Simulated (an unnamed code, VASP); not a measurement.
## Cross-check of SmS between VASP and the unnamed code

Aim: how closely do two programs agree when they are given the same cell, functional and k mesh?

Main program and level: unnamed code; plane waves, with VASP 6.6.1 beside it; zone-centre phonons at PBEsol, DFT+U.

In doubt: a part-filled 4f shell, where there is one, can sit in one of many states, so energies may not be the lowest and differences between runs may mislead; derivatives with an open 4f shell can jump between states, which bears on forces and vibrations.

**1. Starting point**

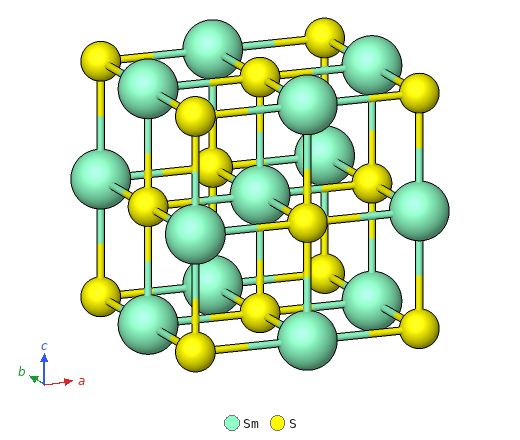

The starting structure, seen slightly off an axis (samarium green, sulfur yellow). This picture shows the conventional cell, with its axes. Some periodic images of atoms are drawn too.

**2. The unnamed code: zone-centre phonons, PBEsol, DFT+U**

The unnamed code runs on its default PAW (the set named soft_2) files.

Second derivatives magnify differences that forces hide, and they need a tight electronic threshold.

The input, input.yaml:

```yaml
crystal:
  lattice:
    - [0.0, 2.9387925413, 2.9387925413]
    - [2.9387925413, 0.0, 2.9387925413]
    - [2.9387925413, 2.9387925413, 0.0]
  atoms:
    - { symbol: Sm, position: [0.5, 0.5, 0.5], spin: 5.0 }
    - { symbol: S, position: [0.0, 0.0, 0.0] }
hamiltonian:
  xc: pbesol
  pseudopotentials: { kind: paw }
  hubbard: { sites: [{ species: Sm, l: f, u_eff: 6.0 }] }
magnetization:
  spin_polarized: true
kpoints:
  mp_grid: { grid: [14, 14, 14] }
scf:
  occupations: { method: methfessel_paxton, width: 0.15 }
phonons:
  method: dfpt
  qpoints: [[0, 0, 0]]
```

Started as:

```console
dft run input.yaml --threads 4 --pin off --max-ram 9216MiB --backend cpu --events-out ev --progress --plain --runs-dir out
```

Numbers of over 12 decimals in the logs are rounded to 6 here.

What it wrote:

```text
Sm: projections on atomic orbitals take those of the free atom [Kr 4d10] 4f6 5s2 5p6 5d0 6s2, of charge +0.00 (hamiltonian.pseudopotentials.projection_atoms); the dataset's partial waves leave at most 1.0e-3 of an orbital's norm unspanned inside its sphere
S: projections on atomic orbitals take those of the free atom [Ne] 3s2 3p4, of charge +0.00 (hamiltonian.pseudopotentials.projection_atoms); the dataset's partial waves leave at most 1.6e-7 of an orbital's norm unspanned inside its sphere
band count auto-derived: 19, from the close of a first SCF at 18 (N_el = 22.0; filled up to band 11; 18 by the electrons, moments and atoms)
Engine: dft, aarch64-unknown-linux-gnu
Pseudopotentials: kind: paw
Pseudopotential: Sm, paw, valence charge 16, recommended cutoff 420 eV (normal), Sm.paw
Pseudopotential: S, paw, valence charge 6, recommended cutoff 420 eV (normal), S.paw
Functional definition: PBEsol
  exchange = pbesol_x
  correlation = pbesol_c
Crystal: 2 atoms, lattice volume = 50.762 Å³
Basis set: ecut = 420 eV, 965 PW (Γ), exchange–correlation on 60×60×60 points (8 copies of the dense FFT grid, shifted against one another)
Bands: 22, of which v1, the nominal top of the filled ones, is band 11 counted from 1 (10 counted from 0)
Symmetry: 48 space group operations
Space group: Fm-3m (ITA 225), of the structure as read, at distance tolerance 3.7e-5 Å
Magnetic group: BNS 225.116 (UNI 1618), of the structure as read, at distance tolerance 3.7e-5 Å
k-points: 104 of 2744
Non-local potential: Sm, projectors of the file, l = 0: 3, l = 1: 2, l = 2: 2, l = 3: 3
Non-local potential: S, projectors of the file, l = 0: 2, l = 1: 2, l = 2: 2
PAW form: soft (Blöchl's): semilocal exchange-correlation on the pseudo side does not see the compensation charge
PAW frozen core: Sm, regenerated for the run's functional, and the local potential with it (the file was generated under x = pbe(κ = 0.804, μ = 0.219515), c = pbe(β = 0.066725))
PAW frozen core: S, regenerated for the run's functional, and the local potential with it (the file was generated under x = pbe(κ = 0.804, μ = 0.219515), c = pbe(β = 0.066725))
PAW one-centre angular grid: Sm, 590 points (default); XC on 64 Gauss nodes
PAW one-centre angular grid: S, 110 points (default); XC on 64 Gauss nodes
Initial density: superposition of atomic densities (chi_scale 0.1, normalization cell, long waves kept (reshape's long-wave potential 0.00 eV rms))
Initial wavefunctions: pseudopotential atomic-orbital guess
Functional: x = pbesol(κ = 0.804, μ = 0.123457), c = pbesol(β = 0.046)
Symmetry: 12 space group operations
k-points: 288 of 2744
Initial density: handed on by an earlier stage of this run
SCF 1 converged in 7 iterations: F = -9033.424635 eV  dr2 = 8.53e-9
  greatest PAW one-centre occupation: 0.990 electrons in one spin orbital (limit 2), on the Sm atom at site 0 (counted from 0), in its partial waves of l = 0
Bands: 19, of which v1, the nominal top of the filled ones, is band 11 counted from 1 (10 counted from 0)
k-points: 744 of 2744 (irreducible under 2 space group operations, time reversal used)
Initial density: read from a saved state, or passed on in memory by an earlier SCF of this step, an earlier step, the calling program or the single point that the run made first
Stability of the state it starts from, as read at its close in the collinear treatment: not read, because cold or Methfessel-Paxton smearing, or corrected tetrahedra, fill the levels in a way that the test cannot read (fill_not_monotonic); nothing settles its magnetic order
Starting moments: Σ|m| = 5 μB on 1 of 2 sites; this step starts from the density that it was given
iter 1 solved again at ethr=5.47e-8 eV; its pass at ethr=3.10e-3 eV (dr2=1.20e-5 eV) is discarded
SCF iter   1: F=—  HF=-9033.424635 eV  |F-HF|=—  |Δ(HF+E_count)|=         —  Δρ=2.07e-6 (↑2.07e-6 ↓1.83e-6)  dr2=8.12e-9  dr2_m=3.20e-10  M=6.000 μB ∫|m|=6.139 μB  β_m=0.30  ethr=5.47e-8  ⟨swp⟩=3.1  Hψ=219904  notcnv=0
preconditioner: auto → Kerker (q_TF=auto, 2.373 Å⁻¹)  [metal: Δε(μ)=0.072 eV  Ē_g=13.488 eV  σ=0.150 eV  W_gap=0.40  n_scr=14 (ndim 8)  ℏωp=23.3 eV  f_vac=0.000  D(μ)=0.04/eV (n_scr^D=0)]
spin=Collinear: Kerker preconditioning applied to the charge; magnetization (m = ρ↑ − ρ↓) channel mixes plain (no charge-response kernel on spin).
SCF iter   2: F=—  HF=-9033.424635 eV  |F-HF|=—  |Δ(HF+E_count)|=   3.63e-8  S|Δr|=    0.00e0  Δρ=1.53e-6 (↑1.53e-6 ↓1.49e-6)  dr2=5.46e-9  dr2_m=1.58e-10  M=6.000 μB ∫|m|=6.139 μB  β_m=0.65  ethr=3.69e-11  ⟨swp⟩=2.5  Hψ=45097  notcnv=0
SCF iter   3: F=—  HF=-9033.424635 eV  |F-HF|=—  |Δ(HF+E_count)|=   5.82e-9  S|Δr|=    0.00e0  Δρ=1.41e-6 (↑1.41e-6 ↓4.95e-7)  dr2=1.46e-9  dr2_m=2.20e-10  M=6.000 μB ∫|m|=6.139 μB  β_m=0.65  ethr=2.48e-11  ⟨swp⟩=2.4  Hψ=39556  notcnv=0
SCF iter   4: F=—  HF=-9033.424635 eV  |F-HF|=—  |Δ(HF+E_count)|=   3.18e-9  S|Δr|=    0.00e0  Δρ=1.16e-6 (↑1.16e-6 ↓4.76e-7)  dr2=4.86e-10  dr2_m=1.54e-10  M=6.000 μB ∫|m|=6.139 μB  β_m=0.83  ethr=6.65e-12  ⟨swp⟩=2.0  Hψ=44642  notcnv=0
SCF iter   5: F=—  HF=-9033.424635 eV  |F-HF|=—  |Δ(HF+E_count)|=   1.40e-9  S|Δr|=    0.00e0  Δρ=7.89e-7 (↑7.89e-7 ↓1.72e-7)  dr2=1.54e-10  dr2_m=7.36e-11  M=6.000 μB ∫|m|=6.139 μB  β_m=0.91  ethr=2.21e-12  ⟨swp⟩=2.0  Hψ=44297  notcnv=0
SCF iter   6: F=—  HF=-9033.424635 eV  |F-HF|=—  |Δ(HF+E_count)|=   1.85e-9  S|Δr|=    0.00e0  Δρ=6.63e-7 (↑6.63e-7 ↓2.56e-7)  dr2=2.83e-10  dr2_m=3.58e-11  M=6.000 μB ∫|m|=6.139 μB  β_m=0.96  ethr=1.00e-12  ⟨swp⟩=2.0  Hψ=44978  notcnv=0
SCF iter   7: F=—  HF=-9033.424635 eV  |F-HF|=—  |Δ(HF+E_count)|=  5.91e-10  S|Δr|=    0.00e0  Δρ=1.70e-7 (↑1.70e-7 ↓8.35e-8)  dr2=1.73e-11  dr2_m=4.25e-12  M=6.000 μB ∫|m|=6.139 μB  β_m=0.98  ethr=1.00e-12  ⟨swp⟩=2.0  Hψ=44682  notcnv=0
SCF iter   8: F=-9033.424635 eV  HF=-9033.424635 eV  |F-HF|=1.82e-12  |Δ(HF+E_count)|=  1.09e-11  S|Δr|=    0.00e0  Δρ=3.11e-8 (↑3.11e-8 ↓2.18e-8)  dr2=9.46e-13  dr2_m=8.70e-14  M=6.000 μB ∫|m|=6.139 μB  ethr=1.00e-12  ⟨swp⟩=5.8  Hψ=104889  notcnv=0
SCF 2 converged in 8 iterations: F = -9033.424635 eV  dr2 = 9.46e-13
this state was not tested for a lower state beside it, because cold or Methfessel-Paxton smearing, or corrected tetrahedra, fill the levels in a way that the test cannot read (fill_not_monotonic; see scf.lower_state_search)
DFPT response loops at Γ: preconditioner auto → Kerker (q_TF=auto, 2.373 Å⁻¹) (partly filled bands, converged f_vac=0.000); β = 1.00, the filter's whole step (`scf.mixing.beta` (0.30) is not read by the response loops under this deck's `scf.mixing.preconditioner`; to damp them name `kerker` or `kerker_dos`, under which they read `scf.mixing.beta`, and type it under 1.00, their step now; both keys bind the ground state too); Broyden in place of MSR1
SCF converged after 8 iterations
Magnetization: 6.0000 μB (14.0000 up, 8.0000 down)
Absolute magnetization: 6.1387 μB (∫|ρ↑−ρ↓|, with the PAW one-centre terms)
Spin contamination: 0.0097 ħ² per cell (⟨S²⟩ above its minimum at these occupations)
Per-site moments (μB) at R_I (Å): [(5.817640, 1.212252), (-0.064890, 1.212252)]
Free energy (F): -9033.424635 eV
Harris-Foulkes:  -9033.424635 eV  (|F-HF|=1.82e-12)
Internal energy: -9033.424785 eV  (E = F + TS)
E sigma→0 (E₀):  -9033.424673 eV
Entropy (-TS):   0.000150 eV (0.075 meV/atom)
Fermi energy:    9.797733 eV
--- Per-component energies (eV) ---
  E_band       = -8.496910
  E_kinetic    = 438.689688
  E_local      = -1702.529753  (includes V_loc(G=0)·N_el)
  E_nonlocal   = 446.642880
  E_hartree    = 668.385697
  E_xc         = -269.548690
  E_vxc        = -277.535698  (∫ρ·V_xc dr)
  E_hubbard    = 0.228743  (on-site DFT+U / exact-exchange correction)
  E_vhub       = -17.447217  (the Hubbard potential's part of the band-sum identity)
  E_paw        = -6719.614397  (= ΣΔE_a)
  E_vpaw       = -233.088216  (= ΣTr[D̂ρ^β])
  E_aug_tail   = 0.000001  (compensation charges beyond the density's cutoff)
  E_ewald      = -1896.252663
  E_core_change = 0.573707  (= ΣΔE_core)
  E_smearing   = 0.000150  (= −TS)
  E_closure    = 0.000000  (closes the sum)
  Σ components = -9033.424635   (vs F -9033.424635, Δ=0.00e0)
--- Band table (eV; the first three rows and the last of 1488) ---
  k-point 0 ↑: bands = [... 7 lower, 8.1522, 8.7482, 8.7815, 8.9004, 8.9004, 9.8568, 9.8568, 11.7712, ... 4 higher]
  k-point 1 ↑: bands = [... 7 lower, 8.0365, 8.7371, 8.7818, 8.8827, 8.8962, 9.6957, 9.7412, 11.8154, ... 4 higher]
  k-point 2 ↑: bands = [... 7 lower, 7.7632, 8.7069, 8.7833, 8.8390, 8.8832, 9.4224, 9.4997, 11.9194, ... 4 higher]
  k-point 743 ↓: bands = [... 7 lower, 6.8590, 14.0671, 14.8770, 15.5367, 15.6496, 17.2395, 17.2434, 17.7756, ... 4 higher]
Occupation matrices written to <dir>
--- Phonons (Γ-DFPT): 2 representative perturbations + reference, on 744 of 2744 k-points (Σ response iterations 13) ---
  k mesh reduced under 2 symmetry operations, with k and −k counted as one. Each operation leaves every solved perturbation unchanged. A smaller set is not considered because the run has a Hubbard term
  ASR residual: 4.665e-5 → 0.000e0 eV/Å²; symmetrization residual: 8.111e-6 eV/Å²
  ASR residual per site (eV/Å²): 4.67e-5 3.20e-5
  Γ frequencies (cm⁻¹): 0.00 0.00 0.00 179.29 179.29 185.87
  non-analytic LO–TO correction: not included (Born effective charges unavailable; polar crystals: no LO–TO splitting at Γ)
--- Phonons (arbitrary-q DFPT): 1 explicit q-point ---
  q = [0, 0, 0] (of the zone-centre solve; hermiticity 5.07e-6, symmetrization 2.86e-13): -0.00 -0.00 -0.00 179.29 179.29 185.87
  sum rule: each row above includes the acoustic sum rule's correction from the zone centre's row sums; it moved no ω² by more than (0.57 cm⁻¹)²
```

The job ended after 3.9 min (4 threads of Arm Neoverse V1, shared host; peak memory 3.4 GiB; 13 min of CPU time).

The column dr2 measures how far the density is from self-consistency, as an energy; F and HF (Harris–Foulkes) agree once it is small.

[end of part 1 of 2]

[Lines on the potential files, build, host, timing and source positions are cut from VASP's logs without a mark.]

[Logs are printed without paths, hosts, clocks, repeated set-up lines and the standing remarks that a program may print on its own settings, such as how far it seeks lower states.]

[Hosts, paths, dates, database ids (printed as entryN), source tags and the programs' standing remarks are cut or masked in the printed files.]
